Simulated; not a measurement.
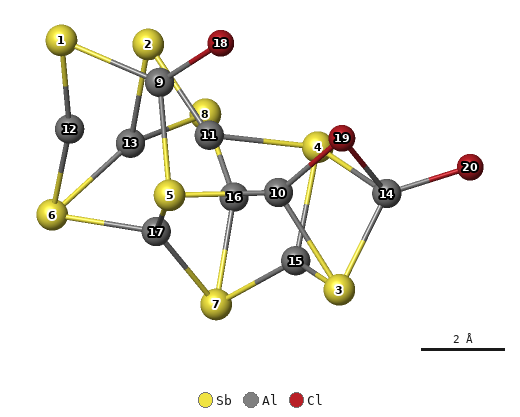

*The starting structure (ball-and-stick view, seen at a tilt; atoms are numbered from 1 in the order of the input). Sticks mark near contacts.*

Bond lengths as drawn: Al–Cl 2.12 to 2.45 Å and Al–Sb 2.58 to 2.83 Å.

## Run report: Al$_{9}$Sb$_{8}$Cl$_{3}$, molecular dynamics

- system: Al$_{9}$Sb$_{8}$Cl$_{3}$ (Al9Sb8 zinc blende off sphere)
- method: RKS BLYP/def2-SVP

The geometry comes from this level: PBE-D4/def2-SVP. Figures and captions count atoms from 1; the log counts them from 0 in places.

The input
```yaml
crystal:
  periodic: [false, false, false]
  atoms:
    - {symbol: Sb, position_ang: [-1.221481, -3.425567, 3.565336]}
    - {symbol: Sb, position_ang: [1.030935, -3.082582, 1.379251]}
    - {symbol: Sb, position_ang: [-1.758029, 3.394302, -2.305944]}
    - {symbol: Sb, position_ang: [0.761143, -0.105681, -2.355640]}
    - {symbol: Sb, position_ang: [-1.910820, 0.616648, 1.484270]}
    - {symbol: Sb, position_ang: [1.800953, 0.696881, 4.162035]}
    - {symbol: Sb, position_ang: [2.127609, 3.340634, 0.490189]}
    - {symbol: Sb, position_ang: [4.166404, -1.261481, 0.059463]}
    - {symbol: Al, position_ang: [-1.802997, -2.117276, 1.371488]}
    - {symbol: Al, position_ang: [-1.756636, 0.880727, -1.142567]}
    - {symbol: Al, position_ang: [0.357135, -0.718687, 0.229505]}
    - {symbol: Al, position_ang: [0.229656, -1.290204, 3.565187]}
    - {symbol: Al, position_ang: [2.547082, -0.782749, 2.028523]}
    - {symbol: Al, position_ang: [-1.265696, 1.230786, -3.762099]}
    - {symbol: Al, position_ang: [0.576390, 2.547497, -1.469843]}
    - {symbol: Al, position_ang: [2.654068, 0.819486, -0.293002]}
    - {symbol: Al, position_ang: [0.731420, 1.423725, 1.776751]}
    - {symbol: Cl, position_ang: [-3.117324, -2.857386, -0.146974]}
    - {symbol: Cl, position_ang: [-2.980513, -0.213914, -2.765998]}
    - {symbol: Cl, position_ang: [-1.186199, 0.854340, -5.846429]}
basis:
  gaussian: {orbitals: def2-SVP, fitting: {mean_field: def2-universal-jkfit}}
hamiltonian: {xc: {name: BLYP}}
md: {timestep: 0.5 fs, n_steps: 25, ensemble: nve, temperature: 500, initial_velocities: maxwell_boltzmann, seed: 3}
scf: {omitted_lower_state_checks: [starts]}
```

Command:
```bash
dft run in.yaml --threads 2 --pin off --events-out ev --progress --plain --max-ram 31744MiB --backend cuda --devices 0, --max-vram 18GiB
```

What the program printed
```
Functional definition: BLYP
  name "BLYP"
  cite "Becke, Phys. Rev. A 38, 3098 (1988) doi:10.1103/PhysRevA.38.3098"
  cite "Lee, Yang & Parr, Phys. Rev. B 37, 785 (1988) doi:10.1103/PhysRevB.37.785"
  parameter beta = 0.0042
  parameter a = 0.04918
  parameter b = 0.132
  parameter c = 0.2533
  parameter d = 0.349
  exchange = b88_x(beta = beta)
  correlation = lyp_c(a = a, b = b, c = c, d = d)
these checks for a lower state are left out or cut short: starts
3280 factors; integrals over basis functions are off by at most 3.0e-2 eV
mean field evaluation 1: about -149213.6163 eV, gradient 3.6e1 eV
mean field evaluation 2: about -149163.4231 eV, gradient 1.1e2 eV
mean field evaluation 4: about -149217.3023 eV, gradient 1.8e1 eV
mean field evaluation 8: about -149218.6805 eV, gradient 1.5e0 eV
mean field evaluation 16: about -149218.6929 eV, gradient 8.1e-3 eV
mean field -149218.69290173 eV, -5483.6858200757 hartree, gradient 4.7e-5 eV, S^2 0.000000; 0 other end points of the search recorded, 0 dependent functions left out
the calculation of the forces begins
reference -149218.69348766 eV, -5483.6858416083 hartree; 176, 176 occupied and 248, 248 virtual orbitals, 3280 factors
md step     0: t =     0.00 fs  T =   500.0 K  F+E_penalty+E_count = -149218.69290173 eV  E_kin = 1.163340 eV  conserved = -149217.52956174 eV  (38 SCF iters)
these checks for a lower state are left out or cut short: starts, cluster_reference, orbital_swaps, neighbouring_geometries, increment
3280 factors; integrals over basis functions are off by at most 3.0e-2 eV
mean field -149218.69095524 eV, -5483.6857485436 hartree, gradient 3.9e-5 eV, S^2 0.000000; 0 other end points of the search recorded, 0 dependent functions left out
the calculation of the forces begins
reference -149218.69154119 eV, -5483.6857700771 hartree; 176, 176 occupied and 248, 248 virtual orbitals, 3280 factors
md step     1: t =     0.50 fs  T =   499.2 K  F+E_penalty+E_count = -149218.69095524 eV  E_kin = 1.161394 eV  conserved = -149217.52956106 eV  (36 SCF iters)
[... from here on the SCF iterations and repeated set-up lines of each step are left out, up to the last step ...]
md step     2: t =     1.00 fs  T =   498.0 K  F+E_penalty+E_count = -149218.68813212 eV  E_kin = 1.158572 eV  conserved = -149217.52956012 eV  (36 SCF iters)
md step     3: t =     1.50 fs  T =   496.4 K  F+E_penalty+E_count = -149218.68444523 eV  E_kin = 1.154887 eV  conserved = -149217.52955858 eV  (36 SCF iters)
md step     4: t =     2.00 fs  T =   494.4 K  F+E_penalty+E_count = -149218.67991337 eV  E_kin = 1.150356 eV  conserved = -149217.52955736 eV  (36 SCF iters)
md step     5: t =     2.50 fs  T =   492.1 K  F+E_penalty+E_count = -149218.67455814 eV  E_kin = 1.145003 eV  conserved = -149217.52955549 eV  (36 SCF iters)
md step     6: t =     3.00 fs  T =   489.5 K  F+E_penalty+E_count = -149218.66840715 eV  E_kin = 1.138854 eV  conserved = -149217.52955351 eV  (36 SCF iters)
md step     7: t =     3.50 fs  T =   486.5 K  F+E_penalty+E_count = -149218.66149188 eV  E_kin = 1.131940 eV  conserved = -149217.52955148 eV  (36 SCF iters)
md step     8: t =     4.00 fs  T =   483.2 K  F+E_penalty+E_count = -149218.65384738 eV  E_kin = 1.124298 eV  conserved = -149217.52954893 eV  (36 SCF iters)
md step     9: t =     4.50 fs  T =   479.6 K  F+E_penalty+E_count = -149218.64551335 eV  E_kin = 1.115967 eV  conserved = -149217.52954611 eV  (36 SCF iters)
md step    10: t =     5.00 fs  T =   475.8 K  F+E_penalty+E_count = -149218.63653293 eV  E_kin = 1.106990 eV  conserved = -149217.52954317 eV  (36 SCF iters)
md step    11: t =     5.50 fs  T =   471.7 K  F+E_penalty+E_count = -149218.62695253 eV  E_kin = 1.097412 eV  conserved = -149217.52954021 eV  (36 SCF iters)
md step    12: t =     6.00 fs  T =   467.3 K  F+E_penalty+E_count = -149218.61682140 eV  E_kin = 1.087284 eV  conserved = -149217.52953728 eV  (36 SCF iters)
md step    13: t =     6.50 fs  T =   462.7 K  F+E_penalty+E_count = -149218.60619093 eV  E_kin = 1.076657 eV  conserved = -149217.52953392 eV  (36 SCF iters)
md step    14: t =     7.00 fs  T =   458.0 K  F+E_penalty+E_count = -149218.59511546 eV  E_kin = 1.065585 eV  conserved = -149217.52953053 eV  (36 SCF iters)
md step    15: t =     7.50 fs  T =   453.1 K  F+E_penalty+E_count = -149218.58365031 eV  E_kin = 1.054124 eV  conserved = -149217.52952672 eV  (36 SCF iters)
md step    16: t =     8.00 fs  T =   448.0 K  F+E_penalty+E_count = -149218.57185294 eV  E_kin = 1.042330 eV  conserved = -149217.52952286 eV  (36 SCF iters)
md step    17: t =     8.50 fs  T =   442.8 K  F+E_penalty+E_count = -149218.55978163 eV  E_kin = 1.030262 eV  conserved = -149217.52951931 eV  (36 SCF iters)
md step    18: t =     9.00 fs  T =   437.5 K  F+E_penalty+E_count = -149218.54749436 eV  E_kin = 1.017979 eV  conserved = -149217.52951569 eV  (36 SCF iters)
md step    19: t =     9.50 fs  T =   432.2 K  F+E_penalty+E_count = -149218.53504928 eV  E_kin = 1.005537 eV  conserved = -149217.52951180 eV  (36 SCF iters)
md step    20: t =    10.00 fs  T =   426.8 K  F+E_penalty+E_count = -149218.52250477 eV  E_kin = 0.992997 eV  conserved = -149217.52950819 eV  (36 SCF iters)
md step    21: t =    10.50 fs  T =   421.4 K  F+E_penalty+E_count = -149218.50991759 eV  E_kin = 0.980413 eV  conserved = -149217.52950472 eV  (17 SCF iters)
md step    22: t =    11.00 fs  T =   416.0 K  F+E_penalty+E_count = -149218.49734357 eV  E_kin = 0.967842 eV  conserved = -149217.52950166 eV  (36 SCF iters)
md step    23: t =    11.50 fs  T =   410.6 K  F+E_penalty+E_count = -149218.48483592 eV  E_kin = 0.955337 eV  conserved = -149217.52949852 eV  (36 SCF iters)
md step    24: t =    12.00 fs  T =   405.3 K  F+E_penalty+E_count = -149218.47244638 eV  E_kin = 0.942951 eV  conserved = -149217.52949554 eV  (36 SCF iters)
these checks for a lower state are left out or cut short: starts, cluster_reference, orbital_swaps, neighbouring_geometries, increment
3280 factors; integrals over basis functions are off by at most 3.0e-2 eV
mean field -149218.46022401 eV, -5483.6772693274 hartree, gradient 4.5e-5 eV, S^2 0.000000; 0 other end points of the search recorded, 0 dependent functions left out
the calculation of the forces begins
reference -149218.46081073 eV, -5483.6772908888 hartree; 176, 176 occupied and 248, 248 virtual orbitals, 3280 factors
these checks for a lower state are left out or cut short: starts
3280 factors; integrals over basis functions are off by at most 3.0e-2 eV
mean field -149218.46022401 eV, -5483.6772693274 hartree, gradient 4.5e-5 eV, S^2 0.000000; 0 other end points of the search recorded, 0 dependent functions left out
the calculation of the forces begins
reference -149218.46081073 eV, -5483.6772908888 hartree; 176, 176 occupied and 248, 248 virtual orbitals, 3280 factors
md step    25: t =    12.50 fs  T =   400.0 K  F+E_penalty+E_count = -149218.46022401 eV  E_kin = 0.930731 eV  conserved = -149217.52949291 eV  (17 SCF iters)
```

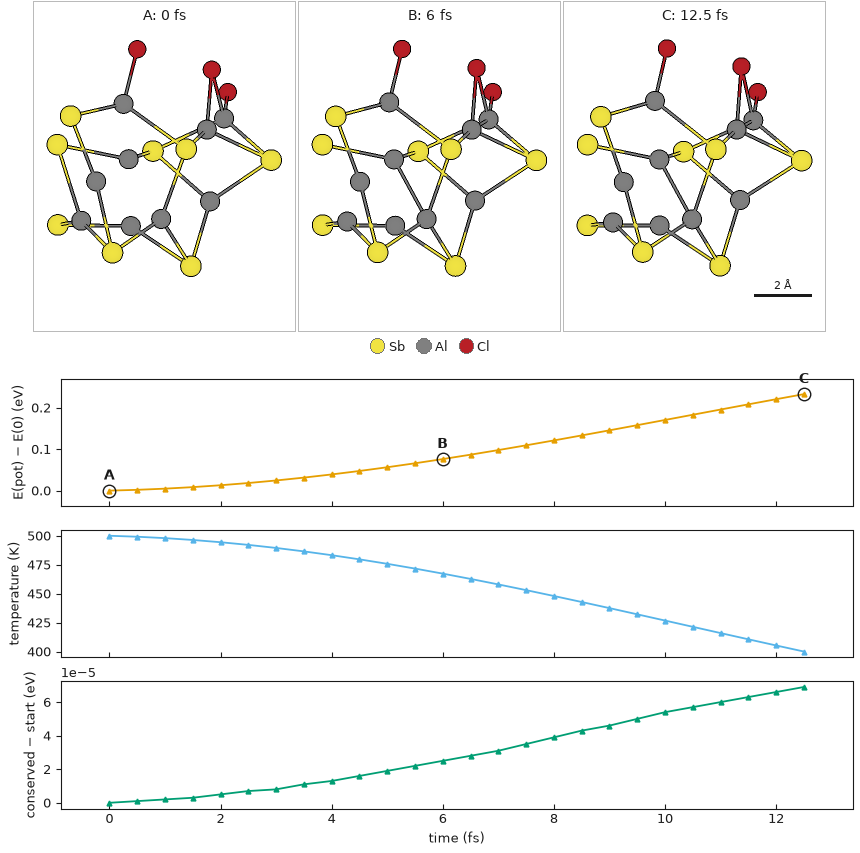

*Frames of the molecular dynamics (ball-and-stick, seen at a tilt) above the curves, on which the letters mark them.*

The trajectory kept here has 26 frames over 12.5 fs. The temperature starts at 500 K, ranges from 400 to 500 K and averages 432 K over the second half. The potential energy ends 0.233 eV above its first value. The conserved quantity stays within 6.9e-05 eV. After an unweighted best fit of the last frame on the first, the root-mean-square displacement is 0.07 Å, and Al9 has moved furthest (0.13 Å).

```
Total energy: -149218.46081073 eV, -5483.6772908888 hartree
Atom 0 at    -1.211907    -3.401632     3.581061 Å, force    -0.282961    -0.279919     0.073695 eV/Å
Atom 1 at     1.036953    -3.073225     1.355074 Å, force     0.186527    -0.240463    -0.108979 eV/Å
Atom 2 at    -1.753097     3.419959    -2.311114 Å, force    -0.324449     0.323940    -0.028393 eV/Å
Atom 3 at     0.776618    -0.076635    -2.376418 Å, force     0.183615    -0.480589    -0.057966 eV/Å
Atom 4 at    -1.905489     0.611274     1.505777 Å, force    -0.415976     0.149201    -0.335488 eV/Å
Atom 5 at     1.773243     0.688450     4.155688 Å, force     0.256581     0.428645     0.536710 eV/Å
Atom 6 at     2.134479     3.305115     0.483152 Å, force     0.145521     0.424266    -0.208929 eV/Å
Atom 7 at     4.181320    -1.266717     0.085335 Å, force     0.460743    -0.258880    -0.085093 eV/Å
Atom 8 at    -1.932074    -2.144238     1.377462 Å, force     0.499242     0.237080     0.689145 eV/Å
Atom 9 at    -1.733791     0.875711    -1.193094 Å, force    -0.915527    -0.386409     0.517925 eV/Å
Atom 10 at     0.330048    -0.695728     0.269570 Å, force     0.005925    -0.226129    -0.224812 eV/Å
Atom 11 at     0.330019    -1.337266     3.521200 Å, force    -0.282810    -0.209853     0.392226 eV/Å
Atom 12 at     2.558901    -0.696278     2.026302 Å, force     0.317772    -0.400378     0.038596 eV/Å
Atom 13 at    -1.223487     1.246760    -3.687224 Å, force    -0.348510    -0.211975    -1.361594 eV/Å
Atom 14 at     0.541120     2.518630    -1.487935 Å, force     0.524557     0.545437     0.088392 eV/Å
Atom 15 at     2.660590     0.770340    -0.285449 Å, force     0.164466     0.387933    -0.174487 eV/Å
Atom 16 at     0.725913     1.458178     1.765671 Å, force    -0.091032     0.016244     0.311959 eV/Å
Atom 17 at    -3.118741    -2.882529    -0.181257 Å, force    -0.542774    -0.376870    -0.519777 eV/Å
Atom 18 at    -3.069334    -0.298053    -2.778007 Å, force     0.415113     0.464971     0.291344 eV/Å
Atom 19 at    -1.207540     0.846648    -5.800694 Å, force     0.043976     0.093748     0.165527 eV/Å
Dipole moment:     0.077364     0.300064     0.647761 e Å
Checks for a lower state left out: starts
```

Trajectory as extended XYZ (Å, eV, eV/Å), 5 of the 26 frames kept, from step=0 to step=25
```
20
Properties=species:S:1:pos:R:3:forces:R:3 step=0 time_fs=0.0 energy=-149218.69290 temperature=500.0
Sb   -1.2215   -3.4256    3.5653   -0.1937  -0.2166   0.2568
Sb    1.0309   -3.0826    1.3793    0.1942  -0.3455  -0.1183
Sb   -1.7580    3.3943   -2.3059   -0.1402   0.2852  -0.0820
Sb    0.7611   -0.1057   -2.3556    0.1290  -0.1128  -0.2648
Sb   -1.9108    0.6166    1.4843   -0.3445   0.1533   0.1239
Sb    1.8010    0.6969    4.1620    0.0964   0.1074   0.3033
Sb    2.1276    3.3406    0.4902    0.1387   0.3009   0.0309
Sb    4.1664   -1.2615    0.0595    0.3789  -0.1285  -0.0841
Al   -1.8030   -2.1173    1.3715   -0.2368  -0.1033   0.0457
Al   -1.7566    0.8807   -1.1426   -0.2762   0.0615   0.0437
Al    0.3571   -0.7187    0.2295    0.0600  -0.0791  -0.0527
Al    0.2297   -1.2902    3.5652    0.0042  -0.0966   0.4426
Al    2.5471   -0.7827    2.0285    0.2518  -0.0955   0.1208
Al   -1.2657    1.2308   -3.7621   -0.0528   0.0185  -0.2362
Al    0.5764    2.5475   -1.4698    0.1219   0.3221  -0.1577
Al    2.6541    0.8195   -0.2930    0.2714   0.0570  -0.0932
Al    0.7314    1.4237    1.7768   -0.0119   0.1629   0.1387
Cl   -3.1173   -2.8574   -0.1470   -0.1627  -0.1477  -0.1119
Cl   -2.9805   -0.2139   -2.7660   -0.2318  -0.1245  -0.0729
Cl   -1.1862    0.8543   -5.8464    0.0041  -0.0187  -0.2328
20
Properties=species:S:1:pos:R:3:forces:R:3 step=6 time_fs=3.0 energy=-149218.66841 temperature=489.5
Sb   -1.2189   -3.4196    3.5689   -0.2133  -0.2267   0.2085
Sb    1.0322   -3.0800    1.3736    0.1889  -0.3144  -0.1170
Sb   -1.7566    3.4001   -2.3071   -0.1932   0.3107  -0.0638
Sb    0.7647   -0.0984   -2.3604    0.1412  -0.2111  -0.2135
Sb   -1.9091    0.6152    1.4895   -0.3609   0.1553  -0.0059
Sb    1.7941    0.6946    4.1601    0.1406   0.1910   0.3619
Sb    2.1291    3.3317    0.4886    0.1324   0.3240  -0.0350
Sb    4.1695   -1.2625    0.0658    0.3988  -0.1604  -0.0848
Al   -1.8346   -2.1240    1.3711   -0.0149  -0.0072   0.2386
Al   -1.7482    0.8803   -1.1560   -0.4549  -0.0654   0.1673
Al    0.3505   -0.7124    0.2398    0.0383  -0.1264  -0.1005
Al    0.2544   -1.3007    3.5525   -0.0742  -0.1295   0.4314
Al    2.5485   -0.7608    2.0276    0.2727  -0.1790   0.0977
Al   -1.2546    1.2352   -3.7401   -0.1374  -0.0749  -0.5791
Al    0.5663    2.5384   -1.4740    0.2395   0.3889  -0.0903
Al    2.6544    0.8067   -0.2906    0.2545   0.1444  -0.1109
Al    0.7303    1.4314    1.7730   -0.0313   0.1378   0.1894
Cl   -3.1162   -2.8624   -0.1539   -0.2917  -0.2214  -0.2440
Cl   -3.0021   -0.2347   -2.7692   -0.0474   0.0439   0.0278
Cl   -1.1914    0.8523   -5.8355    0.0122   0.0205  -0.0779
20
Properties=species:S:1:pos:R:3:forces:R:3 step=12 time_fs=6.0 energy=-149218.61682 temperature=467.3
Sb   -1.2165   -3.4137    3.5726   -0.2339  -0.2381   0.1606
Sb    1.0335   -3.0776    1.3678    0.1857  -0.2867  -0.1150
Sb   -1.7553    3.4061   -2.3083   -0.2429   0.3303  -0.0485
Sb    0.7683   -0.0913   -2.3654    0.1557  -0.3053  -0.1634
Sb   -1.9077    0.6138    1.4948   -0.3775   0.1547  -0.1246
Sb    1.7874    0.6924    4.1583    0.1821   0.2726   0.4204
Sb    2.1307    3.3230    0.4870    0.1306   0.3508  -0.0975
Sb    4.1729   -1.2637    0.0720    0.4191  -0.1928  -0.0849
Al   -1.8663   -2.1308    1.3714    0.1906   0.0871   0.4238
Al   -1.7413    0.8796   -1.1689   -0.6230  -0.1849   0.2917
Al    0.3440   -0.7065    0.2497    0.0214  -0.1673  -0.1438
Al    0.2789   -1.3117    3.5412   -0.1495  -0.1613   0.4193
Al    2.5507   -0.7394    2.0269    0.2918  -0.2574   0.0756
Al   -1.2439    1.2394   -3.7199   -0.2147  -0.1478  -0.8953
Al    0.5570    2.5305   -1.4784    0.3488   0.4495  -0.0256
Al    2.6556    0.7943   -0.2885    0.2314   0.2295  -0.1299
Al    0.7291    1.4396    1.7698   -0.0511   0.1061   0.2350
Cl   -3.1159   -2.8679   -0.1615   -0.4074  -0.2902  -0.3687
Cl   -3.0238   -0.2554   -2.7724    0.1209   0.1971   0.1218
Cl   -1.1966    0.8504   -5.8247    0.0221   0.0541   0.0492
20
Properties=species:S:1:pos:R:3:forces:R:3 step=19 time_fs=9.5 energy=-149218.53505 temperature=432.2
Sb   -1.2139   -3.4071    3.5771   -0.2594  -0.2568   0.1098
Sb    1.0353   -3.0752    1.3610    0.1848  -0.2595  -0.1121
Sb   -1.7540    3.4134   -2.3098   -0.2925   0.3374  -0.0354
Sb    0.7727   -0.0832   -2.3713    0.1725  -0.4058  -0.1062
Sb   -1.9063    0.6124    1.5008   -0.3976   0.1521  -0.2466
Sb    1.7797    0.6901    4.1567    0.2253   0.3614   0.4857
Sb    2.1327    3.3132    0.4850    0.1354   0.3875  -0.1626
Sb    4.1773   -1.2652    0.0792    0.4423  -0.2297  -0.0847
Al   -1.9024   -2.1384    1.3736    0.3860   0.1811   0.5991
Al   -1.7358    0.8781   -1.1827   -0.7956  -0.3055   0.4253
Al    0.3365   -0.7003    0.2608    0.0091  -0.2045  -0.1894
Al    0.3068   -1.3251    3.5296   -0.2279  -0.1922   0.4047
Al    2.5545   -0.7156    2.0265    0.3091  -0.3397   0.0533
Al   -1.2324    1.2437   -3.7001   -0.2930  -0.1994  -1.1936
Al    0.5476    2.5232   -1.4836    0.4564   0.5084   0.0416
Al    2.6579    0.7808   -0.2866    0.1977   0.3207  -0.1535
Al    0.7275    1.4495    1.7671   -0.0735   0.0610   0.2806
Cl   -3.1167   -2.8753   -0.1715   -0.5054  -0.3513  -0.4785
Cl   -3.0487   -0.2788   -2.7757    0.2920   0.3528   0.2195
Cl   -1.2025    0.8483   -5.8120    0.0343   0.0820   0.1430
20
Properties=species:S:1:pos:R:3:forces:R:3 step=25 time_fs=12.5 energy=-149218.46022 temperature=400.0
Sb   -1.2119   -3.4016    3.5811   -0.2830  -0.2799   0.0737
Sb    1.0370   -3.0732    1.3551    0.1865  -0.2405  -0.1090
Sb   -1.7531    3.4200   -2.3111   -0.3244   0.3239  -0.0284
Sb    0.7766   -0.0766   -2.3764    0.1836  -0.4806  -0.0580
Sb   -1.9055    0.6113    1.5058   -0.4160   0.1492  -0.3355
Sb    1.7732    0.6885    4.1557    0.2566   0.4286   0.5367
Sb    2.1345    3.3051    0.4832    0.1455   0.4243  -0.2089
Sb    4.1813   -1.2667    0.0853    0.4607  -0.2589  -0.0851
Al   -1.9321   -2.1442    1.3775    0.4992   0.2371   0.6891
Al   -1.7338    0.8757   -1.1931   -0.9155  -0.3864   0.5179
Al    0.3300   -0.6957    0.2696    0.0059  -0.2261  -0.2248
Al    0.3300   -1.3373    3.5212   -0.2828  -0.2099   0.3922
Al    2.5589   -0.6963    2.0263    0.3178  -0.4004   0.0386
Al   -1.2235    1.2468   -3.6872   -0.3485  -0.2120  -1.3616
Al    0.5411    2.5186   -1.4879    0.5246   0.5454   0.0884
Al    2.6606    0.7703   -0.2854    0.1645   0.3879  -0.1745
Al    0.7259    1.4582    1.7657   -0.0910   0.0162   0.3120
Cl   -3.1187   -2.8825   -0.1813   -0.5428  -0.3769  -0.5198
Cl   -3.0693   -0.2981   -2.7780    0.4151   0.4650   0.2913
Cl   -1.2075    0.8466   -5.8007    0.0440   0.0937   0.1655
```

Key numbers

```tsv
quantity	value
outcome	finished
mean temperature over the second half	432 K
trajectory	25 steps, 12.5 fs
ensemble	nve
temperature in the input	500 K
time step	0.5 fs
potential energy (last step)	−149218.4608 eV
SCF solution under orbital rotations (last step)	stable
largest force (length of the vector) (last step)	1.421 eV/Å
dipole moment (last step)	3.45 D
hardware	2 CPU threads and a GPU, shared host
wall time	95 s (CPU time 2.4 min)
peak memory	1 GiB
```

So short a trajectory is not equilibrated.

Hardware used: one NVIDIA H100 GPU, with 2 threads of AMD EPYC 7R13. The machine and GPU were shared with other jobs. The program was a development build.
